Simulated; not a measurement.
## Molecular dynamics of C$_{5}$H$_{15}$GeN (part 1 of 3)

System: C$_{5}$H$_{15}$GeN, SMILES CC[N]([GeH3])C(C)C.
Method: UKS BLYP-d3bj/def2-SVP.

The geometry comes from this level: PBE0-D4/def2-TZVP.

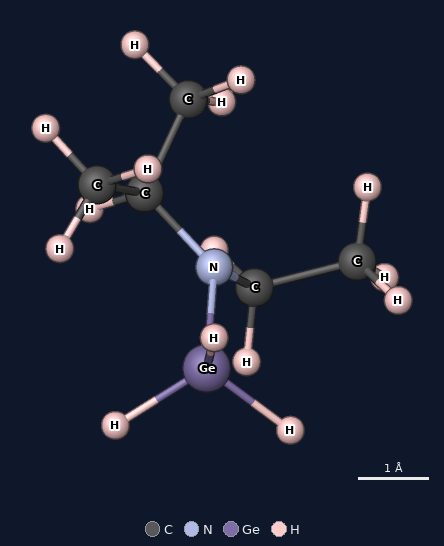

Figure 1. The structure as given in the input (ball-and-stick view, seen at a tilt). Sticks mark near contacts.

### Input
```yaml
crystal:
  periodic: [false, false, false]
  atoms:
    - {symbol: C, position_ang: [0.102647, -2.497045, 0.342006]}
    - {symbol: C, position_ang: [-0.818878, -1.351086, -0.039015]}
    - {symbol: N, position_ang: [-0.293561, -0.042561, 0.331424]}
    - {symbol: Ge, position_ang: [-0.967169, 0.646791, 1.898522]}
    - {symbol: C, position_ang: [0.071838, 0.810728, -0.790592]}
    - {symbol: C, position_ang: [1.231660, 0.212130, -1.577960]}
    - {symbol: C, position_ang: [0.436760, 2.211413, -0.334716]}
    - {symbol: H, position_ang: [1.078695, -2.387947, -0.134568]}
    - {symbol: H, position_ang: [-0.324693, -3.459437, 0.045240]}
    - {symbol: H, position_ang: [0.261652, -2.515608, 1.422911]}
    - {symbol: H, position_ang: [-1.004139, -1.365918, -1.119681]}
    - {symbol: H, position_ang: [-1.802470, -1.523540, 0.418889]}
    - {symbol: H, position_ang: [-2.281154, 1.444409, 1.693950]}
    - {symbol: H, position_ang: [-1.263611, -0.582082, 2.773557]}
    - {symbol: H, position_ang: [0.059348, 1.554188, 2.592291]}
    - {symbol: H, position_ang: [-0.787864, 0.900640, -1.480111]}
    - {symbol: H, position_ang: [1.000177, -0.788578, -1.946831]}
    - {symbol: H, position_ang: [1.468383, 0.836313, -2.443644]}
    - {symbol: H, position_ang: [2.118820, 0.143164, -0.942800]}
    - {symbol: H, position_ang: [-0.396100, 2.713034, 0.166281]}
    - {symbol: H, position_ang: [1.288926, 2.187837, 0.349559]}
    - {symbol: H, position_ang: [0.711430, 2.823054, -1.196115]}
basis:
  gaussian: {orbitals: def2-SVP}
magnetization: {spin_polarized: true, initial_magnetization: 0}
hamiltonian: {xc: {name: BLYP}, dispersion: d3bj}
md: {timestep: 1 fs, n_steps: 20, ensemble: nve, temperature: 300, initial_velocities: maxwell_boltzmann, seed: 843}
```

Run as:
```bash
dft run in.yaml --threads 4 --pin off --events-out ev --progress --plain --max-ram 41984MiB --backend cuda --devices 0, --max-vram 37GiB
```

### The program's output
```
Functional definition: BLYP
  name "BLYP"
  cite "Becke, Phys. Rev. A 38, 3098 (1988) doi:10.1103/PhysRevA.38.3098"
  cite "Lee, Yang & Parr, Phys. Rev. B 37, 785 (1988) doi:10.1103/PhysRevB.37.785"
  parameter beta = 0.0042
  parameter a = 0.04918
  parameter b = 0.132
  parameter c = 0.2533
  parameter d = 0.349
  exchange = b88_x(beta = beta)
  correlation = lyp_c(a = a, b = b, c = c, d = d)
2183 factors; their error is unknown
mean field evaluation 1: about -63400.9486 eV, gradient 6.6e1 eV
mean field evaluation 2: about -63320.2804 eV, gradient 1.4e2 eV
mean field evaluation 4: about -63422.1244 eV, gradient 1.0e1 eV
mean field evaluation 8: about -63422.5416 eV, gradient 2.2e-1 eV
mean field evaluation 16: about -63422.4234 eV, gradient 8.1e-4 eV
mean field -63422.42336427 eV, -2330.7310693744 hartree, gradient 1.5e-5 eV, S^2 0.000000; 0 other end points of the search recorded, 0 dependent functions left out
the calculation of the forces begins
reference -63422.42377293 eV, -2330.7310843924 hartree; 42, 42 occupied and 149, 149 virtual orbitals, 2183 factors
md step     0: t =     0.00 fs  T =   300.0 K  F+E_penalty+E_count = -63423.60440256 eV  E_kin = 0.775560 eV  conserved = -63422.82884256 eV  (33 SCF iters)
these checks for a lower state are left out or cut short: starts, cluster_reference, orbital_swaps, neighbouring_geometries, increment
2183 factors; their error is unknown
mean field -63422.34579947 eV, -2330.7282189204 hartree, gradient 7.5e-6 eV, S^2 0.000000; 0 other end points of the search recorded, 0 dependent functions left out
[... from here on the field's lines of each further geometry are left out, up to the last ...]
md step     1: t =     1.00 fs  T =   272.0 K  F+E_penalty+E_count = -63423.52547268 eV  E_kin = 0.703289 eV  conserved = -63422.82218349 eV  (33 SCF iters, 3 dispersion substeps)
md step     2: t =     2.00 fs  T =   213.0 K  F+E_penalty+E_count = -63423.36315258 eV  E_kin = 0.550676 eV  conserved = -63422.81247629 eV  (33 SCF iters, 3 dispersion substeps)
md step     3: t =     3.00 fs  T =   172.7 K  F+E_penalty+E_count = -63423.25760485 eV  E_kin = 0.446545 eV  conserved = -63422.81106001 eV  (34 SCF iters, 3 dispersion substeps)
md step     4: t =     4.00 fs  T =   163.2 K  F+E_penalty+E_count = -63423.23622911 eV  E_kin = 0.421777 eV  conserved = -63422.81445249 eV  (34 SCF iters, 3 dispersion substeps)
md step     5: t =     5.00 fs  T =   167.3 K  F+E_penalty+E_count = -63423.24924372 eV  E_kin = 0.432383 eV  conserved = -63422.81686097 eV  (35 SCF iters, 3 dispersion substeps)
md step     6: t =     6.00 fs  T =   168.3 K  F+E_penalty+E_count = -63423.25362859 eV  E_kin = 0.435086 eV  conserved = -63422.81854240 eV  (34 SCF iters, 3 dispersion substeps)
md step     7: t =     7.00 fs  T =   156.6 K  F+E_penalty+E_count = -63423.22351477 eV  E_kin = 0.404951 eV  conserved = -63422.81856426 eV  (35 SCF iters, 3 dispersion substeps)
md step     8: t =     8.00 fs  T =   137.0 K  F+E_penalty+E_count = -63423.16782640 eV  E_kin = 0.354081 eV  conserved = -63422.81374524 eV  (35 SCF iters, 3 dispersion substeps)
md step     9: t =     9.00 fs  T =   136.4 K  F+E_penalty+E_count = -63423.16222650 eV  E_kin = 0.352651 eV  conserved = -63422.80957526 eV  (35 SCF iters, 3 dispersion substeps)
md step    10: t =    10.00 fs  T =   172.1 K  F+E_penalty+E_count = -63423.26104694 eV  E_kin = 0.444899 eV  conserved = -63422.81614792 eV  (35 SCF iters, 3 dispersion substeps)
md step    11: t =    11.00 fs  T =   211.5 K  F+E_penalty+E_count = -63423.37131475 eV  E_kin = 0.546664 eV  conserved = -63422.82465036 eV  (34 SCF iters, 3 dispersion substeps)
md step    12: t =    12.00 fs  T =   213.8 K  F+E_penalty+E_count = -63423.37433072 eV  E_kin = 0.552675 eV  conserved = -63422.82165603 eV  (34 SCF iters, 3 dispersion substeps)
md step    13: t =    13.00 fs  T =   190.6 K  F+E_penalty+E_count = -63423.30663174 eV  E_kin = 0.492795 eV  conserved = -63422.81383711 eV  (34 SCF iters, 3 dispersion substeps)
md step    14: t =    14.00 fs  T =   178.9 K  F+E_penalty+E_count = -63423.27567190 eV  E_kin = 0.462444 eV  conserved = -63422.81322746 eV  (34 SCF iters, 3 dispersion substeps)
md step    15: t =    15.00 fs  T =   184.8 K  F+E_penalty+E_count = -63423.29483567 eV  E_kin = 0.477780 eV  conserved = -63422.81705573 eV  (35 SCF iters, 3 dispersion substeps)
md step    16: t =    16.00 fs  T =   190.0 K  F+E_penalty+E_count = -63423.30978028 eV  E_kin = 0.491231 eV  conserved = -63422.81854918 eV  (34 SCF iters, 3 dispersion substeps)
md step    17: t =    17.00 fs  T =   183.3 K  F+E_penalty+E_count = -63423.29235794 eV  E_kin = 0.473925 eV  conserved = -63422.81843258 eV  (35 SCF iters, 3 dispersion substeps)
md step    18: t =    18.00 fs  T =   164.3 K  F+E_penalty+E_count = -63423.24269815 eV  E_kin = 0.424729 eV  conserved = -63422.81796914 eV  (35 SCF iters, 3 dispersion substeps)
md step    19: t =    19.00 fs  T =   139.7 K  F+E_penalty+E_count = -63423.17588128 eV  E_kin = 0.361098 eV  conserved = -63422.81478321 eV  (35 SCF iters, 3 dispersion substeps)
the calculation of the forces begins
reference -63421.98591768 eV, -2330.7149935087 hartree; 42, 42 occupied and 149, 149 virtual orbitals, 2183 factors
2183 factors; their error is unknown
mean field evaluation 192: about -63422.1066 eV, gradient 2.1e-1 eV
mean field -63421.98550390 eV, -2330.7149783026 hartree, gradient 2.2e-5 eV, S^2 0.000000; 1 other end points of the search recorded, 0 dependent functions left out
the calculation of the forces begins
reference -63421.98591768 eV, -2330.7149935087 hartree; 42, 42 occupied and 149, 149 virtual orbitals, 2183 factors
md step    20: t =    20.00 fs  T =   130.2 K  F+E_penalty+E_count = -63423.14726628 eV  E_kin = 0.336696 eV  conserved = -63422.81057015 eV  (35 SCF iters, 3 dispersion substeps)
```

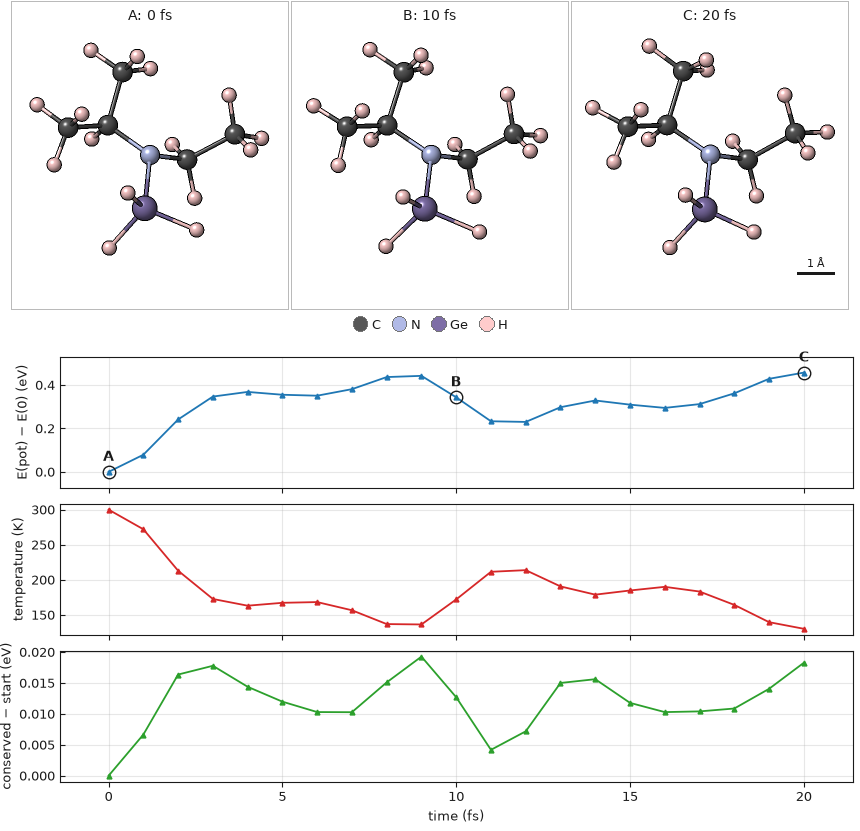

Figure 2. Frames of the molecular dynamics (ball-and-stick, seen at a tilt) above the curves, on which the letters mark them. The trajectory kept here has 21 frames over 20 fs. The temperature starts at 300 K, ranges from 130 to 300 K and averages 178 K over the second half. The potential energy ends 0.457 eV above its first value. The conserved quantity stays within 0.019 eV. After an unweighted best fit of the last frame on the first, the root-mean-square displacement is 0.16 Å, and H19 has moved furthest (0.37 Å).

```
Total energy: -63423.14768006 eV, -2330.7576874885 hartree
Atom 0 at     0.158065    -2.487422     0.361427 Å, force     0.679395     0.542285     0.724581 eV/Å
Atom 1 at    -0.853669    -1.396836    -0.100833 Å, force     2.922183     0.266379     1.044881 eV/Å
Atom 2 at    -0.298236    -0.066871     0.297164 Å, force    -0.566729     0.118773     0.976319 eV/Å
Atom 3 at    -0.983200     0.653550     1.923484 Å, force     0.695361     1.016805    -1.029361 eV/Å
Atom 4 at     0.082503     0.831830    -0.801559 Å, force     0.061849     0.066900    -0.249734 eV/Å
Atom 5 at     1.207417     0.155680    -1.669463 Å, force    -0.527719     1.786365    -0.437318 eV/Å
Atom 6 at     0.492014     2.237953    -0.309072 Å, force     1.327597     0.654463    -0.284309 eV/Å
Atom 7 at     1.190149    -2.191565    -0.002036 Å, force    -0.724224    -0.481328     0.118746 eV/Å
Atom 8 at    -0.064189    -3.554935     0.138815 Å, force    -0.151395     0.211604    -0.306718 eV/Å
Atom 9 at     0.218527    -2.411267     1.483839 Å, force     0.028701    -0.121024    -0.437498 eV/Å
Atom 10 at    -0.907723    -1.374354    -1.153309 Å, force    -0.389111    -0.209299    -1.965710 eV/Å
Atom 11 at    -1.809302    -1.625869     0.286049 Å, force    -1.853280    -0.104106     0.756694 eV/Å
Atom 12 at    -2.312907     1.394496     1.620722 Å, force    -0.183755     0.228092     0.069350 eV/Å
Atom 13 at    -1.285281    -0.481817     2.824429 Å, force    -0.181788    -1.106712     0.719853 eV/Å
Atom 14 at     0.033509     1.643339     2.643029 Å, force    -0.334483    -0.392302    -0.324137 eV/Å
Atom 15 at    -0.775889     1.001544    -1.477556 Å, force    -0.458962     0.007341    -0.282297 eV/Å
Atom 16 at     0.859630    -0.775340    -2.123901 Å, force    -0.258006    -0.125644    -0.540751 eV/Å
Atom 17 at     1.619849     0.903990    -2.446849 Å, force    -0.430225    -1.062689     0.775363 eV/Å
Atom 18 at     1.960312    -0.154491    -0.972765 Å, force     1.253013    -0.078775     0.644122 eV/Å
Atom 19 at    -0.199099     2.810179     0.318829 Å, force    -0.843894    -0.305608     0.221639 eV/Å
Atom 20 at     1.424551     2.221632     0.326824 Å, force    -0.226403    -0.157550    -0.552346 eV/Å
Atom 21 at     0.652905     2.960240    -1.169137 Å, force     0.161875    -0.753971     0.358630 eV/Å
Dipole moment:    -0.057115     0.016750    -0.084341 e Å
```

### Trajectory as extended XYZ (Å, eV, eV/Å), 21 frames, from step=0 to step=20
```
22
Properties=species:S:1:pos:R:3:forces:R:3 step=0 time_fs=0.0 energy=-63423.60440 temperature=300.0
C     0.1026   -2.4970    0.3420   -0.0371  -0.0295  -0.0335
C    -0.8189   -1.3511   -0.0390    0.0136  -0.1228   0.0409
N    -0.2936   -0.0426    0.3314    0.1228  -0.0678   0.0764
Ge   -0.9672    0.6468    1.8985   -0.1229   0.1590   0.4320
C     0.0718    0.8107   -0.7906    0.1290   0.0830   0.0244
C     1.2317    0.2121   -1.5780    0.0034  -0.0061  -0.0823
C     0.4368    2.2114   -0.3347   -0.0218   0.0905  -0.0426
H     1.0787   -2.3879   -0.1346    0.4826   0.0393  -0.2197
H    -0.3247   -3.4594    0.0452   -0.1882  -0.5001  -0.1380
H     0.2617   -2.5156    1.4229    0.0927  -0.0223   0.5252
H    -1.0041   -1.3659   -1.1197   -0.1247  -0.0384  -0.4902
H    -1.8025   -1.5235    0.4189   -0.4748  -0.1003   0.1784
H    -2.2812    1.4444    1.6940   -0.2526   0.1523  -0.0177
H    -1.2636   -0.5821    2.7736   -0.0397  -0.1869   0.1466
H     0.0593    1.5542    2.5923    0.1597   0.1426   0.1315
H    -0.7879    0.9006   -1.4801   -0.4021   0.0566  -0.3463
H     1.0002   -0.7886   -1.9468   -0.0756  -0.4646  -0.1914
H     1.4684    0.8363   -2.4436    0.1352   0.2796  -0.4338
H     2.1188    0.1432   -0.9428    0.4284  -0.0492   0.2977
H    -0.3961    2.7130    0.1663   -0.3602   0.2523   0.2214
H     1.2889    2.1878    0.3496    0.3994   0.0088   0.3171
H     0.7114    2.8231   -1.1961    0.1329   0.3242  -0.3961
22
Properties=species:S:1:pos:R:3:forces:R:3 step=1 time_fs=1.0 energy=-63423.52547 temperature=272.0
C     0.1069   -2.4891    0.3459   -0.6790  -0.3403  -0.1891
C    -0.8158   -1.3560   -0.0447   -1.1606  -0.0497  -0.2502
N    -0.2934   -0.0473    0.3338    0.1511   0.0824  -0.2285
Ge   -0.9677    0.6465    1.8997    0.0927   0.6860   0.2244
C     0.0706    0.8110   -0.7936   -0.0432   0.1140  -0.0004
C     1.2275    0.2090   -1.5782    0.3616  -0.6815   0.7057
C     0.4435    2.2187   -0.3330   -0.7461  -0.5303   0.1972
H     1.0658   -2.3896   -0.1275    1.0604   0.1737  -0.4759
H    -0.3194   -3.4482    0.0302   -0.1694  -0.4954  -0.0351
H     0.2605   -2.5110    1.4188    0.1115  -0.0400   0.8056
H    -1.0206   -1.3833   -1.1546    0.1089   0.0492   0.4612
H    -1.8388   -1.5203    0.4233    0.5157  -0.0340  -0.2624
H    -2.2749    1.4507    1.6815   -0.2756   0.1440  -0.0155
H    -1.2600   -0.5606    2.7565   -0.1339  -0.5733   0.4507
H     0.0535    1.5827    2.5987    0.0205  -0.0464   0.0111
H    -0.8044    0.9001   -1.4879   -0.0351   0.0445  -0.0780
H     0.9863   -0.7833   -1.9823    0.0080  -0.3253   0.0258
H     1.4674    0.8187   -2.4213    0.3216   0.8974  -1.1592
H     2.1437    0.1372   -0.9435   -0.2462  -0.0959  -0.0679
H    -0.4151    2.6847    0.1752   -0.0308   0.3062   0.1224
H     1.2979    2.1818    0.3317    0.5910   0.0221   0.6184
H     0.7166    2.8204   -1.1809    0.1770   0.6926  -0.8602
```

Timing: the run behind this (22 atoms in its input) needed 53 s of wall time on one NVIDIA H100 GPU, with 4 threads of AMD EPYC 7R13. The host and GPU were shared, and the program was a development build.
